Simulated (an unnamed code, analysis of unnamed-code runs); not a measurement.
# Vibrations at H_i in MgB2C2 (Pnnm)

Which modes are local to H_i in MgB2C2 (Pnnm), and how do they shift with mass?

Calculated with the unnamed code; plane-wave PAW DFT, PBEsol; finite-displacement force constants among the atoms nearest to a defect, the others at rest; PAW set soft_1.

### Step 1. The starting structure

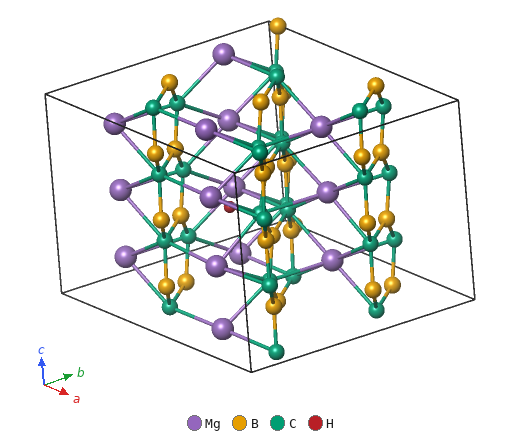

The cell as given, from a free direction (magnesium purple, boron orange, carbon teal, hydrogen red). Some periodic images of atoms are drawn too.

The cell holds 61 atoms: 12 Mg, 24 B, 24 C and 1 H. Cell: a = 8.528 Å, b = 8.528 Å, c = 8.298 Å, α = 90.0°, β = 90.0°, γ = 65.6°. It derives from MgB2C2 (space group Pnnm). Nearest the centre at fractional (0.369, 0.816, 0.500): C34 at 1.03 Å, H61 at 1.16 Å, B49 at 1.49 Å, B29 at 1.50 Å, C59 at 2.00 Å, C39 at 2.00 Å, B27 at 2.11 Å, Mg22 at 2.33 Å. The cell carries charge +1.

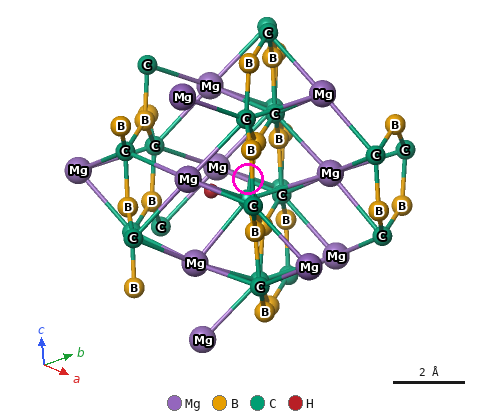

The atoms within 5 Å of the centre. A ring marks the centre wherever it is empty.

The cell's shortest repeat is 8.3 Å.

### Step 2. Vibrational modes, charge +1

Forces under small displacements give the force constants. A mode that lives on the defect needs only the atoms around it, at up to six displacements each.

The 6 atoms nearest to the defect's light atom are displaced in turn, the others stay at rest.

phon.qp1/input.yaml

```yaml
crystal:
  lattice:
    - [4.61713647, 7.17054466, 0.0]
    - [-4.61713647, 7.17054466, 0.0]
    - [0.0, 0.0, 8.29776874]
  atoms:
    - { symbol: Mg, position: [0.00058365375, 0.50357674614, 0.16633670688] }
    - { symbol: Mg, position: [0.50115145393, 0.00333525463, 0.16537176128] }
    - { symbol: Mg, position: [0.00042093803, 0.00327684616, -0.00019480717] }
    - { symbol: Mg, position: [0.49499998125, 0.50589196951, -0.00019526974] }
    - { symbol: B, position: [0.30567631906, 0.4273071452, 0.16650227515] }
    - { symbol: B, position: [0.80612119509, 0.92687848992, 0.1661806471] }
    - { symbol: B, position: [0.19482546565, 0.07911192808, 0.16579648557] }
    - { symbol: B, position: [0.69371995591, 0.57812581863, 0.16575997933] }
    - { symbol: B, position: [0.42510287162, 0.81014562375, -0.00019464618] }
    - { symbol: B, position: [0.92625660207, 0.309348499, -0.00019453116] }
    - { symbol: B, position: [0.07563213206, 0.69747125305, -0.00019400807] }
    - { symbol: B, position: [0.57567333481, 0.19609649414, -0.00019445418] }
    - { symbol: C, position: [0.00337586345, 0.22154771687, 0.16651937642] }
    - { symbol: C, position: [0.50226139558, 0.72060598094, 0.16609517954] }
    - { symbol: C, position: [0.49777145323, 0.28389957548, 0.16616899186] }
    - { symbol: C, position: [0.99840668905, 0.78566225169, 0.16649210684] }
    - { symbol: C, position: [0.21746402476, 0.50484654468, -0.00019440009] }
    - { symbol: C, position: [0.7178901928, 0.00441160429, -0.00019380965] }
    - { symbol: C, position: [0.28299388608, 1.00102218445, -0.00019432802] }
    - { symbol: C, position: [0.78266253802, 0.50207479311, -0.00019450037] }
    - { symbol: Mg, position: [-0.00133770096, 0.50667752144, 0.49980666165] }
    - { symbol: Mg, position: [0.49468602261, 0.01272278644, 0.49980645905] }
    - { symbol: Mg, position: [-0.00219676382, 0.00424210633, 0.3323892782] }
    - { symbol: Mg, position: [0.51039153754, 0.48924767904, 0.32687513006] }
    - { symbol: B, position: [0.3065698647, 0.42775962125, 0.499806779] }
    - { symbol: B, position: [0.80561451737, 0.92664828214, 0.49980587248] }
    - { symbol: B, position: [0.1941431839, 0.07795671027, 0.49980596023] }
    - { symbol: B, position: [0.69200836401, 0.56907308042, 0.49980572058] }
    - { symbol: B, position: [0.42292064496, 0.81239664904, 0.32777632647] }
    - { symbol: B, position: [0.92674742733, 0.30868196845, 0.33334210851] }
    - { symbol: B, position: [0.07612054964, 0.6980212711, 0.33290742943] }
    - { symbol: B, position: [0.57589276957, 0.19484251912, 0.33273925397] }
    - { symbol: C, position: [0.00455099152, 0.22151232169, 0.49980611145] }
    - { symbol: C, position: [0.48864030119, 0.71418689847, 0.49980619418] }
    - { symbol: C, position: [0.49940475413, 0.28455770435, 0.49980599996] }
    - { symbol: C, position: [0.99932920027, 0.78659067541, 0.49980578823] }
    - { symbol: C, position: [0.21860932805, 0.50557671309, 0.33329471449] }
    - { symbol: C, position: [0.71709025044, 0.00275526604, 0.33323697726] }
    - { symbol: C, position: [0.28302996627, 1.00111034091, 0.33273133566] }
    - { symbol: C, position: [0.77962666988, 0.49927940723, 0.33371612526] }
    - { symbol: Mg, position: [0.00058096836, 0.50358059894, 0.83327414] }
    - { symbol: Mg, position: [0.50114790445, 0.00333928234, 0.83423915763] }
    - { symbol: Mg, position: [-0.00219500762, 0.00424016073, 0.66722323192] }
    - { symbol: Mg, position: [0.51040168139, 0.48924148622, 0.6727372564] }
    - { symbol: B, position: [0.30567549731, 0.42730854168, 0.83310852288] }
    - { symbol: B, position: [0.80611943522, 0.92687784366, 0.83343091635] }
    - { symbol: B, position: [0.19482495781, 0.07911249511, 0.83381498749] }
    - { symbol: B, position: [0.69371970342, 0.57812720438, 0.83385115759] }
    - { symbol: B, position: [0.42291807844, 0.81239635875, 0.67183567676] }
    - { symbol: B, position: [0.92674490454, 0.30868062737, 0.66626995254] }
    - { symbol: B, position: [0.0761205161, 0.6980208182, 0.66670437425] }
    - { symbol: B, position: [0.57589177407, 0.19484193559, 0.66687238282] }
    - { symbol: C, position: [0.0033756135, 0.22154933813, 0.83309213708] }
    - { symbol: C, position: [0.50226144176, 0.72060689059, 0.83351593598] }
    - { symbol: C, position: [0.49777001479, 0.28389938212, 0.8334422193] }
    - { symbol: C, position: [0.99840454658, 0.78566085369, 0.83311972316] }
    - { symbol: C, position: [0.21860697167, 0.50557556506, 0.66631718822] }
    - { symbol: C, position: [0.71708894662, 0.00275421419, 0.66637417528] }
    - { symbol: C, position: [0.28302961575, 1.00111083595, 0.66688059754] }
    - { symbol: C, position: [0.77962702906, 0.49927945236, 0.66589582282] }
    - { symbol: H, position: [0.37157551675, 0.67917816214, 0.49981202048] }
  host:
    repeats: [1, 1, 3]
    atoms:
      - { symbol: Mg, position: [0.0, 0.5, 0.5] }
      - { symbol: Mg, position: [0.5, 0.0, 0.5] }
      # ... 18 more atoms of the perfect host
total_charge: 1
basis:
  ecutwfc: 420
  xc_grid: 2
hamiltonian:
  xc: pbesol
  pseudopotentials: { kind: paw, paw: { folder: soft_1 }, xc_functional: pbe }
kpoints:
  mp_grid: { grid: [1, 1, 1] }
scf:
  occupations: { method: fermi_dirac, width: 0.01 }
  max_iter: 100
output: {}
checkpoint:
  read: "../qp1.relax_smeared.run"
  write: "../phon.qp1.run"
  compress: false
  write_wavefunctions: false
  write_every: 100000
phonons:
  supercell: [1, 1, 1]
  displaced_sites: [23, 28, 33, 43, 48, 60]
```

Run with:

```bash
$ dft run input.yaml --threads 4 --pin off --max-ram 7536MiB --backend cpu --events-out ev --progress --plain --runs-dir out
```

Numbers of over 12 decimals in the logs are rounded to 6 here.

Output:

```text
[... repeated set-up lines and file paths are left out, and long positions are rounded to six places ...]
Warning: the atoms were moved onto the symmetric positions of the space group found under crystal.symmetry.tolerance 1.0e-5 (fractional; [...]
Warning: checkpoint.read: the run can stay near the saved state's solution: 16 site(s) moved relative to the saved geometry (max |Δs| = 6.110e-6 fractional); [...]
Engine: dft, aarch64-unknown-linux-gnu
Pseudopotentials: kind: paw
Pseudopotential: Mg, paw, valence charge 10, recommended cutoff 420 eV (normal), soft_1/Mg.paw
Pseudopotential: B, paw, valence charge 3, recommended cutoff 420 eV (normal), soft_1/B.paw
Pseudopotential: C, paw, valence charge 4, recommended cutoff 420 eV (normal), soft_1/C.paw
Pseudopotential: H, paw, valence charge 1, recommended cutoff 420 eV (normal), soft_1/H.paw
Functional definition: PBEsol
  exchange = pbesol_x
  correlation = pbesol_c
Crystal: 61 atoms, lattice volume = 549.435 Å³
Basis set: ecut = 420 eV, 10723 PW (Γ), exchange–correlation on 120×120×120 points (8 copies of the dense FFT grid, shifted against one another)
Bands: 205, of which v1, the nominal top of the filled ones, is band 144 counted from 1 (143 counted from 0)
Symmetry: 2 space group operations
k-points: 1
Non-local potential: Mg, projectors of the file, l = 0: 3, l = 1: 2, l = 2: 1
Non-local potential: B, projectors of the file, l = 0: 2, l = 1: 2, l = 2: 1
Non-local potential: C, projectors of the file, l = 0: 2, l = 1: 2, l = 2: 1
Non-local potential: H, projectors of the file, l = 0: 2, l = 1: 1
PAW form: soft (Blöchl's): semilocal exchange-correlation on the pseudo side does not see the compensation charge
PAW frozen core: Mg, regenerated for the run's functional, and the local potential with it (the file was generated under x = pbe(κ = 0.804, μ = 0.219515), c = pbe(β = 0.066725))
PAW frozen core: B, regenerated for the run's functional, and the local potential with it (the file was generated under x = pbe(κ = 0.804, μ = 0.219515), c = pbe(β = 0.066725))
PAW frozen core: C, regenerated for the run's functional, and the local potential with it (the file was generated under x = pbe(κ = 0.804, μ = 0.219515), c = pbe(β = 0.066725))
PAW one-centre angular grid: Mg, 110 points (default); XC on 64 Gauss nodes
PAW one-centre angular grid: B, 110 points (default); XC on 64 Gauss nodes
PAW one-centre angular grid: C, 110 points (default); XC on 64 Gauss nodes
PAW one-centre angular grid: H, 110 points (default); XC on 64 Gauss nodes
Initial density: read from a saved state, or passed on in memory by an earlier SCF of this step, an earlier step, the calling program or the single point that the run made first, carried with its atoms to this geometry
Initial wavefunctions: pseudopotential atomic-orbital guess
Functional: x = pbesol(κ = 0.804, μ = 0.123457), c = pbesol(β = 0.046)
iter 1 solved again at ethr=9.82e-8 eV; its pass at ethr=3.10e-3 eV (dr2=2.83e-4 eV) is discarded
SCF iter   1: F=—  HF=-32561.795969 eV  |F-HF|=—  |Δ(HF+E_count)|=         —  Δρ=2.05e-6  dr2=2.12e-8  ethr=9.82e-8  ⟨swp⟩=6.0  Hψ=1608  notcnv=0
eigensolver tolerance schedule: the retry pair's looser diagonalisation over-reported the residual by 13320.45 of it (diagonalisation noise at 0.73 of the residual, at the tolerance the schedule requests for it); [...]
preconditioner: auto → Resta (q_TF=auto, 2.450 Å⁻¹)  ε∞=4.2  [insulator: Δε(μ)=1.356 eV  Ē_g=12.215 eV  σ=0.010 eV  W_gap=1.00  n_scr=148 (ndim 8)  ℏωp=22.0 eV  f_vac=0.002  D(μ)=0.00/eV (n_scr^D=0)  ε∞_Penn≈4.2]
SCF iter   2: F=—  HF=-32561.796050 eV  |F-HF|=—  |Δ(HF+E_count)|=   8.11e-5  Δρ=1.22e-6  dr2=7.25e-9  ethr=7.37e-12  ⟨swp⟩=4.0  Hψ=488  notcnv=0
SCF iter   3: F=—  HF=-32561.796050 eV  |F-HF|=—  |Δ(HF+E_count)|=  8.55e-10  Δρ=6.22e-7  dr2=2.12e-9  ethr=2.52e-12  ⟨swp⟩=1.0  Hψ=205  notcnv=0
[...]
SCF 9 converged in 5 iterations: F = -32561.795969 eV  dr2 = 8.17e-13
[...]
SCF 10 converged in 8 iterations: F = -32561.795953 eV  dr2 = 9.82e-13
[...]
SCF 11 converged in 5 iterations: F = -32561.795947 eV  dr2 = 8.10e-13
[...]
SCF 12 converged in 7 iterations: F = -32561.796002 eV  dr2 = 5.14e-12
[...]
SCF 13 converged in 4 iterations: F = -32561.795999 eV  dr2 = 4.24e-12
[...]
SCF 14 converged in 8 iterations: F = -32561.795953 eV  dr2 = 9.27e-13
[...]
SCF 15 converged in 5 iterations: F = -32561.795948 eV  dr2 = 8.50e-13
[...]
SCF 16 converged in 8 iterations: F = -32561.796034 eV  dr2 = 5.92e-13
[...]
SCF 17 converged in 4 iterations: F = -32561.796035 eV  dr2 = 3.93e-12
[...]
SCF 18 converged in 7 iterations: F = -32561.796020 eV  dr2 = 4.55e-12
[...]
SCF 19 converged in 4 iterations: F = -32561.796012 eV  dr2 = 4.65e-12
[...]
SCF 20 converged in 7 iterations: F = -32561.796015 eV  dr2 = 4.78e-12
[...]
SCF 21 converged in 4 iterations: F = -32561.796012 eV  dr2 = 3.95e-12
SCF converged after 5 iterations
Free energy (F): -32561.796050 eV
Harris-Foulkes:  -32561.796050 eV  (|F-HF|=0.00e0)
Internal energy: -32561.796050 eV  (E = F + TS)
E sigma→0 (E₀):  -32561.796050 eV
Fermi energy:    8.803774 eV
--- Per-component energies (eV) ---
  E_band       = -3652.855549
  E_kinetic    = 4162.729568
  E_local      = -23544.080755  (includes V_loc(G=0)·N_el)
  E_nonlocal   = 3095.710720
  E_hartree    = 8059.296045
  E_xc         = -2238.408320
  E_vxc        = -2745.600214  (∫ρ·V_xc dr)
  E_paw        = -7576.252083  (= ΣΔE_a)
  E_vpaw       = -740.205202  (= ΣTr[D̂ρ^β])
  E_aug_tail   = -0.001926  (compensation charges beyond the density's cutoff)
  E_ewald      = -14522.355120
  E_core_change = 1.565821  (= ΣΔE_core)
  E_smearing   = -0.000000  (= −TS)
  E_closure    = 0.000000  (closes the sum)
  E_deformation_potential = 16.638255  (in the stress; not in F)
  Σ components = -32561.796050   (vs F -32561.796050, Δ=0.00e0)
--- Forces (eV/Å), atoms counted from 1 ---
  atom   1  Mg     0.00003493     0.00020042    -0.00001159
  atom   2  Mg     0.00189145    -0.00100365     0.00002470
  [... 19 atoms left out ...]
  atom  22  Mg    -0.00228996     0.00217784     0.00000000
  [... 4 atoms left out ...]
  atom  27  B      0.00078143    -0.00256530     0.00000000
  atom  28  B      0.00057991     0.00040499     0.00000000
  atom  29  B      0.00116739     0.00061246     0.00090816
  [... 4 atoms left out ...]
  atom  34  C     -0.00202435    -0.00298760     0.00000000
  [... 4 atoms left out ...]
  atom  39  C      0.00015479     0.00096388     0.00015338
  [... 4 atoms left out ...]
  atom  44  Mg    -0.00008485     0.00151873    -0.00054482
  [... 4 atoms left out ...]
  atom  49  B      0.00116739     0.00061246    -0.00090816
  [... 9 atoms left out ...]
  atom  59  C      0.00015479     0.00096388    -0.00015338
  [... 1 atom left out ...]
  atom  61  H     -0.00007899     0.00117436     0.00000000
  max |Σ_I F_I| component: 2.40e-6 eV/Å
--- Band table (eV) ---
  k-point 0: bands = ["-66.8311", "-66.8287", "-66.8082", "-66.6993", [... 197 left out ...] "16.9351", "16.9664", "17.0023", "17.0308"]
--- Phonons: 20 displaced members + reference (amplitude 0.0025 Å, Σ member SCF iterations 119) ---
  symmetry images taken by strict's conditions (phonons.symmetry_images: auto; settled by no image being taken that strict refuses)
  force constants formed among 6 of 61 sites (Mg 23, B 28, C 33, Mg 43, B 48, H 60); the other 55 at rest. The modes move the named sites alone.
  the frequencies, the zero-point energy and the sums are of the block with the acoustic sum rule laid on its rows. Row sums over every site: 2.4e-4 eV/Å² at the most
  transpose residual: 9.0e-5 eV/Å²
  largest component of a force at the reference: 3.0e-3 eV/Å on a named site, 2.6e-3 eV/Å on a site at rest
  frequencies among the named sites at Γ of the cell (cm⁻¹): 197.52 221.93 318.37 343.09 350.65 362.18 389.20 539.26 625.18 637.80 686.72 830.51 869.45 932.99 938.71 1008.41 1033.92 2485.09
  unstable modes among the named sites: 0
  frequencies as built, with no sum rule (cm⁻¹): 197.52 221.93 318.37 343.10 350.65 362.18 389.20 539.26 625.18 637.80 686.72 830.51 869.47 933.00 938.71 1008.41 1033.92 2485.10
  zero-point energy: 0.791701 eV/cell   skipped modes (ω ≤ 0): 0
  not written: the harmonic force-constant file, the file of eigenvectors (these modes' are written with the force constants), the density of states and the dispersion, which are of every site
```

Run time: 42 s. Hardware: 4 threads of Arm Neoverse V2, shared host; peak memory 0.7 GiB; 2.6 min of CPU time.

In the SCF lines HF is the Harris–Foulkes energy and dr2 the Hartree energy of the density residual, in eV; the loop may stop once dr2 is under the threshold and the program's other checks hold. Hψ counts applications of the Hamiltonian.

Frequencies (cm⁻¹): 198, 222, 318, 343, 351, 362, 389, 539, 625, 638, 687, 831, 869, 933, 939, 1008, 1034, 2485.

The highest modes, neighbours within 0.3 cm⁻¹ together, with the atoms that hold the largest share of the mass-weighted motion:

| mode (cm⁻¹) | modes | mostly on | share |
| --- | --- | --- | --- |
| 2485 | 1 | H61 | 0.93 |
| 1034 | 1 | C34 and 2 B | 0.85 |
| 1008 | 1 | 2 B atoms | 0.77 |
| 939 | 1 | 2 B atoms | 0.76 |
| 933 | 1 | 2 B atoms | 0.89 |
| 869 | 1 | H61 | 0.71 |
| 831 | 1 | H61 | 0.48 |
| 687 | 1 | C34 | 0.65 |
| 638 | 1 | 2 B atoms | 0.70 |
| 625 | 1 | C34 | 0.49 |
| 539 | 1 | 2 B atoms | 0.87 |
| 389 | 1 | 2 Mg atoms | 0.84 |

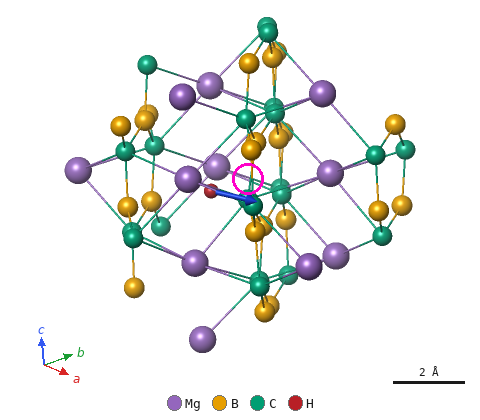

Displacements in the mode at 2485 cm⁻¹; arrows are exaggerated. A ring marks the centre wherever it is empty.

The same force constants with one atom's mass changed (harmonic; one of equivalent atoms and modes; a selection: the three modes with most weight on each atom were tried, and rows pass where the shift fits the atom's share). 0.113 u is the muon, whose zero-point motion makes the harmonic value poor.

| atom | mass (u) | new mass (u) | mode (cm⁻¹) | with the new mass (cm⁻¹) | old over new |
| --- | --- | --- | --- | --- | --- |
| B49 | 10.810 | 10.013 | 1008 | 1027 | 0.982 |
| B49 | 10.810 | 10.013 | 539 | 548 | 0.985 |
| C34 | 12.011 | 13.003 | 687 | 669 | 1.026 |
| C34 | 12.011 | 13.003 | 625 | 613 | 1.021 |
| C34 | 12.011 | 13.003 | 343 | 337 | 1.019 |
| C34 | 12.011 | 14.003 | 687 | 653 | 1.052 |
| C34 | 12.011 | 14.003 | 625 | 600 | 1.041 |
| C34 | 12.011 | 14.003 | 343 | 330 | 1.041 |
| H61 | 1.008 | 0.113 | 2485 | 7180 | 0.346 |
| H61 | 1.008 | 2.014 | 2485 | 1821 | 1.364 |
| H61 | 1.008 | 2.014 | 870 | 738 | 1.178 |
| H61 | 1.008 | 3.016 | 2485 | 1542 | 1.612 |

### Step 3. Outcome

```yaml
atoms_displaced: 6
highest_modes: 2485, 1034, 1008, 939 cm⁻¹
highest_mode_lies_on: H61, share 0.93
```

In words: The highest mode among the displaced atoms lies at 2485 cm⁻¹, with a share of 0.93 on H61. More than 3 % above the host's highest zone-centre mode (1251 cm⁻¹, from a linear-response run of the host's unit cell, which may be at another functional or a lower cutoff, so it is good to some per cent) lie 2485 cm⁻¹ (H61). A mode above the host's spectrum can't spread into the crystal, and holding atoms can only lower the highest mode, so that one is local unless the host has higher modes off the zone centre. In the relaxed cell the nearest neighbours of H61 are C34 at 1.15 Å, B49 at 1.98 Å and B29 at 1.98 Å. Deuterium moves the 2485 cm⁻¹ mode to 1821 cm⁻¹, a ratio of 1.364 against √2 = 1.414 for a hydrogen on a fixed wall. These values are harmonic: anharmonicity lowers a free stretch of hydrogen by some per cent, and for hydrogen in a short hydrogen bond or a bridge it is much larger. Limits: harmonic modes at zero temperature, the far atoms held, one cell of 61 atoms sampled at the zone centre, and PBEsol's own bond lengths, which move frequencies by a few per cent.

[Logs are printed without paths, hosts, clocks, repeated set-up lines and the standing remarks that a program may print on its own settings, such as how far it seeks lower states.]

[Hosts, paths, dates, database ids (printed as entryN), source tags and the programs' standing remarks are cut or masked in the printed files.]

[For some hosts the program warned that the k-mesh of the response run may be too coarse for force constants and the static dielectric constant; such warnings are not shown here.]
